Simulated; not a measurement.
# Bands by layer and vacuum level of the (100) face of fcc Au (6-atom slab)

Wanted: the bands by layer, the work function or ionisation potential, and valence spectra of the (100) face of fcc Au (6-atom slab). Spin–orbit coupling is left out of the bands unless a step names it.

Method: DFT, PBEsol, plane-wave PAW, scalar-relativistic; PAW set soft_1.

The database entry behind the starting cell differs from later determinations by our own check (0.1 to 0.3 % short, probably kX units), so it need not match the best structure at ambient conditions.

## (1) The starting structure

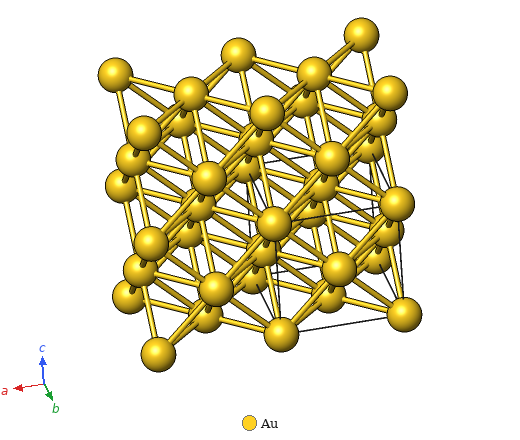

Start, viewed from a free direction; gold yellow. 2×1×2 cells are drawn. This picture shows the conventional cell, with its axes. Some periodic images of atoms are drawn too.

## (2) The crystal that the slab is cut from

The crystal itself, as given and without relaxation, is the reference for what the surface changes.

File input.yaml:

```yaml
crystal:
  lattice:
    - [0.0, 2.035, 2.035]
    - [2.035, 0.0, 2.035]
    - [2.035, 2.035, 0.0]
  atoms:
    - { symbol: Au, position: [0.0, 0.0, 0.0] }
kpoints:
  mp_grid: { grid: [10, 10, 10] }
scf:
  occupations: { method: fermi_dirac, width: 0.05 }
  n_extra_bands: 4
hamiltonian:
  xc: pbesol
  pseudopotentials: { kind: paw, paw: { folder: soft_1 }, xc_functional: pbe }
output:
  forces: true
  stress: true
```

Command:

```sh
dft run input.yaml --threads 8 --pin off --max-ram 22528MiB --backend cpu --events-out ev --progress --plain --runs-dir out
```

Numbers of over 12 decimals in the logs are rounded to 6 here.

Output:

```text
scf.n_extra_bands = 4 over 10 filled bands (N_el = 19.0): the run solves 14 bands
Engine: dft, x86_64-unknown-linux-gnu
Pseudopotentials: kind: paw
Pseudopotential: Au, paw, valence charge 19, recommended cutoff 420 eV (normal), soft_1/Au.paw
Functional definition: PBEsol
  exchange = pbesol_x
  correlation = pbesol_c
Crystal: 1 atoms, lattice volume = 16.855 Å³
Basis set: ecut = 420 eV, 331 PW (Γ), exchange–correlation on 40×40×40 points (8 copies of the dense FFT grid, shifted against one another)
Bands: 14, of which v1, the nominal top of the filled ones, is band 10 counted from 1 (9 counted from 0)
Symmetry: 48 space group operations
Space group: Fm-3m (ITA 225), of the structure as read, at distance tolerance 2.6e-5 Å
k-points: 47 of 1000
Non-local potential: Au, projectors of the file, l = 0: 3, l = 1: 2, l = 2: 2, l = 3: 1
PAW form: soft (Blöchl's): semilocal exchange-correlation on the pseudo side does not see the compensation charge
PAW frozen core: Au, regenerated for the run's functional, and the local potential with it (the file was generated under x = pbe(κ = 0.804, μ = 0.219515), c = pbe(β = 0.066725))
PAW one-centre angular grid: Au, 590 points (default); XC on 64 Gauss nodes
Initial density: superposition of atomic densities (chi_scale 0.1, normalization cell)
Initial wavefunctions: pseudopotential atomic-orbital guess
Functional: x = pbesol(κ = 0.804, μ = 0.123457), c = pbesol(β = 0.046)
SCF iter   1: F=—  HF=-13009.142978 eV  |F-HF|=—  |Δ(HF+E_count)|=         —  Δρ=7.55e-2  dr2=1.05e0  ethr=3.10e-3  ⟨swp⟩=4.1  Hψ=3244  notcnv=0
preconditioner: auto → none  [insulator: Δε(μ)=0.201 eV  Ē_g=15.660 eV  σ=0.050 eV  W_gap=0.68  n_scr=8 (ndim 8)  ℏωp=30.0 eV  f_vac=0.000  D(μ)=0.70/eV (n_scr^D=8)  ε∞_Penn≈4.7]
SCF iter   2: F=—  HF=-13008.847267 eV  |F-HF|=—  |Δ(HF+E_count)|=   2.96e-1  Δρ=2.56e-2  dr2=6.04e-2  ethr=3.10e-3  ⟨swp⟩=2.5  Hψ=1524  notcnv=0  defer=12
SCF iter   3: F=—  HF=-13008.822065 eV  |F-HF|=—  |Δ(HF+E_count)|=   2.52e-2  Δρ=8.37e-3  dr2=5.37e-3  ethr=3.18e-4  ⟨swp⟩=2.6  Hψ=1368  notcnv=0  defer=12
SCF iter   4: F=—  HF=-13008.819806 eV  |F-HF|=—  |Δ(HF+E_count)|=   2.26e-3  Δρ=7.75e-4  dr2=4.36e-5  ethr=2.83e-5  ⟨swp⟩=2.0  Hψ=885  notcnv=0  defer=12
SCF iter   5: F=—  HF=-13008.819798 eV  |F-HF|=—  |Δ(HF+E_count)|=   8.15e-6  Δρ=4.61e-5  dr2=1.35e-7  ethr=2.30e-7  ⟨swp⟩=2.0  Hψ=1041  notcnv=0  defer=12
SCF iter   6: F=-13008.819798 eV  HF=-13008.819798 eV  |F-HF|=8.04e-10  |Δ(HF+E_count)|=   4.08e-8  Δρ=6.89e-6  dr2=2.03e-9  ethr=5.26e-10  ⟨swp⟩=3.9  Hψ=1897  notcnv=0
SCF 1 converged in 6 iterations: F = -13008.819798 eV  dr2 = 2.03e-9
  greatest PAW one-centre occupation: 1.000 electrons in one spin orbital (limit 2), on the Au atom at site 0 (counted from 0), in its partial waves of l = 0
SCF converged after 6 iterations
Free energy (F): -13008.819798 eV
Harris-Foulkes:  -13008.819798 eV  (|F-HF|=8.04e-10)
Internal energy: -13008.815141 eV  (E = F + TS)
E sigma→0 (E₀):  -13008.817470 eV
Entropy (-TS):   -0.004657 eV (-4.657 meV/atom)
Fermi energy:    20.656174 eV
--- Per-component energies (eV) ---
  E_band       = -206.843422
  E_kinetic    = 578.062390
  E_local      = -1685.372173  (includes V_loc(G=0)·N_el)
  E_nonlocal   = 101.542521
  E_hartree    = 729.125519
  E_xc         = -214.155070
  E_vxc        = -261.122171  (∫ρ·V_xc dr)
  E_paw        = -9590.398291  (= ΣΔE_a)
  E_vpaw       = -398.205041  (= ΣTr[D̂ρ^β])
  E_aug_tail   = 0.001667  (compensation charges beyond the density's cutoff)
  E_ewald      = -2927.931232
  E_core_change = 0.309527  (= ΣΔE_core)
  E_smearing   = -0.004657  (= −TS)
  E_closure    = 0.000000  (closes the sum)
  Σ components = -13008.819798   (vs F -13008.819798, Δ=0.00e0)
--- Forces (eV/Å), atoms counted from 1 ---
  atom   1  Au     0.00000000    -0.00000000     0.00000000
  max |Σ_I F_I| component: 5.34e-32 eV/Å
--- Stress (GPa, compression-positive) ---
        2.156660      -0.000000       0.000000
        0.000000       2.156660      -0.000000
        0.000000       0.000000       2.156660
  P = ⅓ Tr σ = 2.1567 GPa (21.567 kbar)
```

Wall time 1.5 s (8 threads of AMD EPYC 7B13 (Zen 3), shared host); peak memory 0.33 GiB.

The column dr2 measures how far the density is from self-consistency, as an energy; F and HF (Harris–Foulkes) agree once it is small.

Numbers from this step:

| Quantity | Value |
| --- | --- |
| free energy | -13008.8198 eV |
| energy at zero smearing | -13008.8175 eV |
| smearing term TS | 0.004657 eV |
| Fermi energy | 20.66 eV |
| symmetry operations | 48 |
| pressure | 2.157 GPa |

At 2.2 GPa the cell is away from the equilibrium volume of this level: left free, it would expand.

## (3) Relaxing the atoms

System of this step: Au. The cell holds 6 atoms: 6 Au. Cell: a = 2.878 Å, b = 4.070 Å, c = 26.175 Å, α = 90.0°, β = 90.0°, γ = 135.0°. It derives from Au. How the cell was made: stoichiometric; both faces alike. Regions: L1, 1 atom (1 Au); L2, 1 atom (1 Au); L3, 1 atom (1 Au); mid, 1 atom (1 Au); rest, 2 atoms (2 Au). Vacuum lies along c.

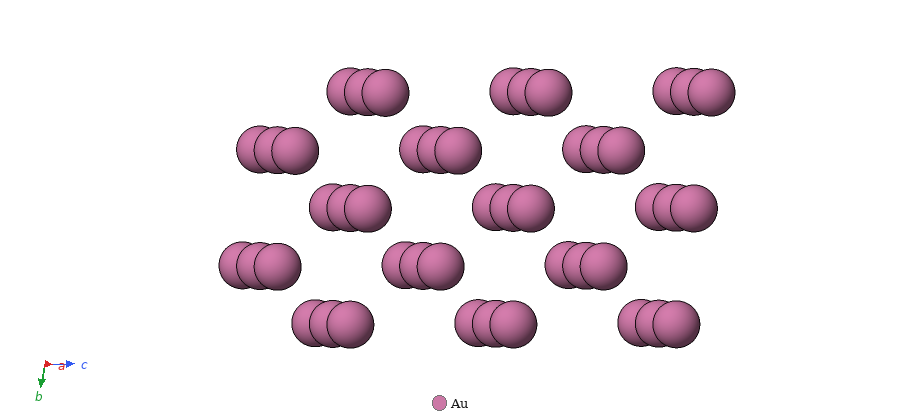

The cell of this step (gold pink). 2×2×1 cells are drawn. Some periodic images of atoms are drawn too.

Levels and vacuum steps follow bond lengths, so the atoms are relaxed first. 2 atoms are held to stand for the bulk.

File input.yaml:

```yaml
crystal:
  lattice:
    - [2.8779245994, 0.0, 0.0]
    - [-2.8779245994, 2.8779245994, 0.0]
    - [0.0, 0.0, 26.175]
  atoms:
    - { symbol: Au, position: [1.0, 1.0, 0.694364852] }
    - { symbol: Au, position: [1.0, 0.5, 0.616618911] }
    - { symbol: Au, position: [1.0, 1.0, 0.53887297] }
    - { symbol: Au, position: [1.0, 0.5, 0.46112703] }
    - { symbol: Au, position: [1.0, 1.0, 0.383381089] }
    - { symbol: Au, position: [1.0, 0.5, 0.305635148] }
kpoints:
  mp_grid: { grid: [14, 14, 1] }
scf:
  occupations: { method: fermi_dirac, width: 0.05 }
  n_extra_bands: 8
hamiltonian:
  xc: pbesol
  pseudopotentials: { kind: paw, paw: { folder: soft_1 }, xc_functional: pbe }
output:
  forces: true
  write_potential: true
  volumetric_format: []
relax:
  f_tol: 0.03
  max_steps: 45
  constraints: [{ sites: [2, 3] }]
```

Output:

```text
[...]
Crystal: 6 atoms, lattice volume = 216.793 Å³
Basis set: ecut = 420 eV, 4211 PW (Γ), exchange–correlation on 40×60×360 points (8 copies of the dense FFT grid, shifted against one another)
Bands: 65, of which v1, the nominal top of the filled ones, is band 57 counted from 1 (56 counted from 0)
Symmetry: 16 space group operations
[...]
k-points: 36 of 196
[...]
SCF iter   1: F=—  HF=-78053.682064 eV  |F-HF|=—  |Δ(HF+E_count)|=         —  Δρ=5.06e-2  dr2=7.16e0  ethr=3.10e-3  ⟨swp⟩=7.1  Hψ=9199  notcnv=0  defer=6
[...]
SCF iter   7: F=-78051.816294 eV  HF=-78051.816294 eV  |F-HF|=1.65e-7  |Δ(HF+E_count)|=   3.77e-6  Δρ=3.71e-5  dr2=2.11e-6  ethr=1.97e-8  ⟨swp⟩=12.9  Hψ=23273  notcnv=0
SCF 1 converged in 7 iterations: F = -78051.816294 eV  dr2 = 2.11e-6
[...]
relax step   1: F+E_penalty+E_count = -78051.81629443 eV  Δ(F+E_penalty+E_count) = +0.000e0 eV  max|allowed force component| = 1.305e-1 eV/Å  Δτ_max = 0.0000 Å  (7 SCF iters, dr2 threshold 2.25e-5 eV, accepted)
[...]
iter 1 solved again at ethr=6.21e-6 eV; its pass at ethr=3.10e-3 eV (dr2=7.08e-3 eV) is discarded
[...]
SCF iter   5: F=-78051.815537 eV  HF=-78051.815538 eV  |F-HF|=4.92e-7  |Δ(HF+E_count)|=   2.33e-7  Δρ=1.18e-5  dr2=8.75e-7  ethr=9.34e-10  ⟨swp⟩=10.4  Hψ=20592  notcnv=0
SCF 2 converged in 5 iterations: F = -78051.815537 eV  dr2 = 8.75e-7
relax step   2: F+E_penalty+E_count = -78051.81553703 eV  Δ(F+E_penalty+E_count) = +7.574e-4 eV  max|allowed force component| = 1.530e-1 eV/Å  Δτ_max = 0.0338 Å  (5 SCF iters, dr2 threshold 1.07e-6 eV, rejected (line search))
SCF iter   1: F=—  HF=-78051.818886 eV  |F-HF|=—  |Δ(HF+E_count)|=         —  Δρ=7.19e-4  dr2=2.56e-3  ethr=2.31e-5  ⟨swp⟩=3.2  Hψ=5066  notcnv=0  defer=72
[...]
SCF iter   6: F=-78051.818304 eV  HF=-78051.818304 eV  |F-HF|=1.32e-8  |Δ(HF+E_count)|=   6.10e-8  Δρ=2.21e-6  dr2=2.62e-8  ethr=8.77e-11  ⟨swp⟩=10.4  Hψ=17297  notcnv=0
SCF 3 converged in 6 iterations: F = -78051.818304 eV  dr2 = 2.62e-8
relax step   3: F+E_penalty+E_count = -78051.81830357 eV  Δ(F+E_penalty+E_count) = -2.009e-3 eV  max|allowed force component| = 1.586e-3 eV/Å  Δτ_max = 0.0143 Å  (6 SCF iters, accepted)
NSCF: frozen V_eff on 36 k-points
the band table was solved once a step of the walk had ended and its energy, with any forces and stress, was formed, with the checks that follow a solve (11845 applications of the Hamiltonian). They found nothing against the state; the energy, forces and stress were not computed again (output.eigenvalues in the input reference)
WARN: The input density's exchange-correlation potential varies sharply where the density is thin. Do not read a vacuum level from v_tot or v_xc, or from such a field of the output density. On a cell that repeats whose density bears no net charge and no dipole along the vacuum's axis use v_es (v_loc + v_h of the components); under efield.dipole_correction with no amplitude use v_es + v_field, which holds any external [...]
SCF converged after 6 iterations
Free energy (F): -78051.818304 eV
[...]
Internal energy: -78051.799349 eV  (E = F + TS)
E sigma→0 (E₀):  -78051.808826 eV
Entropy (-TS):   -0.018955 eV (-3.159 meV/atom)
Fermi energy:    6.852806 eV
[...]
--- Forces (eV/Å), atoms counted from 1 ---
  atom   1  Au     0.00000000     0.00000000    -0.00012999
  atom   2  Au     0.00000000     0.00000000     0.00158598
  atom   3  Au     0.00000000     0.00000000     0.06471408
  atom   4  Au     0.00000000     0.00000000    -0.06471408
  atom   5  Au     0.00000000    -0.00000000    -0.00158598
  atom   6  Au     0.00000000     0.00000000     0.00012999
  max |Σ_I F_I| component: 5.20e-18 eV/Å
--- Band table (eV; the first three rows and the last of 36) ---
  k-point 0: bands = [... 53 lower, 4.8334, 4.8634, 4.9855, 5.0140, 5.1761, 5.1761, 7.0337, 8.0807, ... 4 higher]
  k-point 1: bands = [... 53 lower, 4.7256, 4.9025, 4.9431, 4.9558, 5.1915, 5.4454, 7.3131, 8.4475, ... 4 higher]
  k-point 2: bands = [... 53 lower, 4.7577, 4.7846, 4.8193, 5.0584, 5.1649, 6.0619, 7.9527, 9.3108, ... 4 higher]
  k-point 35: bands = [... 53 lower, 5.7606, 8.5272, 8.5272, 10.1066, 10.1066, 11.8184, 11.8184, 11.9439, ... 4 higher]
--- Relaxed structure (3 steps of the walk, 2 accepted, 0 SCFs on fresh bases) ---
  F+E_penalty+E_count = -78051.81830357 eV   max|allowed force component| = 1.586e-3 eV/Å
  atoms:
    - { symbol: Au, position: [1.0, 1.0, 0.694300] }
    - { symbol: Au, position: [1.0, 0.5, 0.617166] }
    - { symbol: Au, position: [1.0, 1.0, 0.53887297] }
    - { symbol: Au, position: [1.0, 0.5, 0.461127] }
    - { symbol: Au, position: [1.0, 1.0, 0.382834] }
    - { symbol: Au, position: [1.0, 0.5, 0.305700] }
```

Elapsed: 7.7 s, on 8 threads; peak memory 1.1 GiB; 56 s of CPU time.

Step by step:

```csv
step,energy less that of the first step (eV),largest force component (eV/Å)
1,0.0000,0.1305
2,0.0008,0.1530
3,-0.0020,0.0016
```

Relaxation step 2 was tried and not accepted.

The run keeps the 16 symmetry operations that it works with, so distortions that break them were not tested.

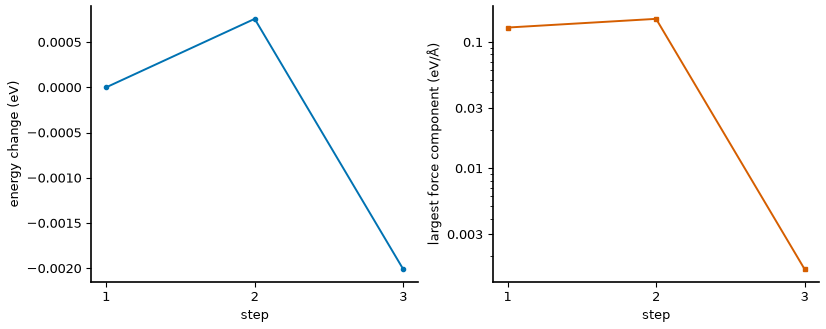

Energy and largest force along the relaxation.

The atoms that moved most (Å):

```csv
atom,dx,dy,dz,length
Au5,0.000,0.000,-0.014,0.014
Au2,0.000,0.000,0.014,0.014
```

The relaxed structure:

```xyz
6
Lattice="2.8779 0.0000 0.0000 -2.8779 2.8779 0.0000 0.0000 0.0000 26.1750" Properties=species:S:1:pos:R:3
Au    0.0000    2.8779   18.1733
Au    1.4390    1.4390   16.1543
Au    0.0000    2.8779   14.1050
Au    1.4390    1.4390   12.0700
Au    0.0000    2.8779   10.0207
Au    1.4390    1.4390    8.0017
```

This step gave:

| Quantity | Value |
| --- | --- |
| free energy | -78051.8183 eV |
| energy at zero smearing | -78051.8088 eV |
| smearing term TS | 0.01895 eV |
| Fermi energy | 6.853 eV |
| symmetry operations | 16 |
| work function, upper face | 5.166 eV |
| work function, lower face | 5.166 eV |

The relaxation ends 0.3 meV an atom lower, with a largest force component of 0.0016 eV/Å on the free atoms.

(Part 1 of 2 ends here.)

[Logs are printed without paths, hosts, clocks, repeated set-up lines and the standing remarks that a program may print on its own settings, such as how far it seeks lower states.]

[Hosts, paths, dates, database ids (printed as entryN), source tags and the programs' standing remarks are cut or masked in the printed files.]

[Maps of the electrostatic potential energy from the program leave out the sawtooth potential of an applied field or a dipole correction, so their vacuum need not be flat; work functions include it.]
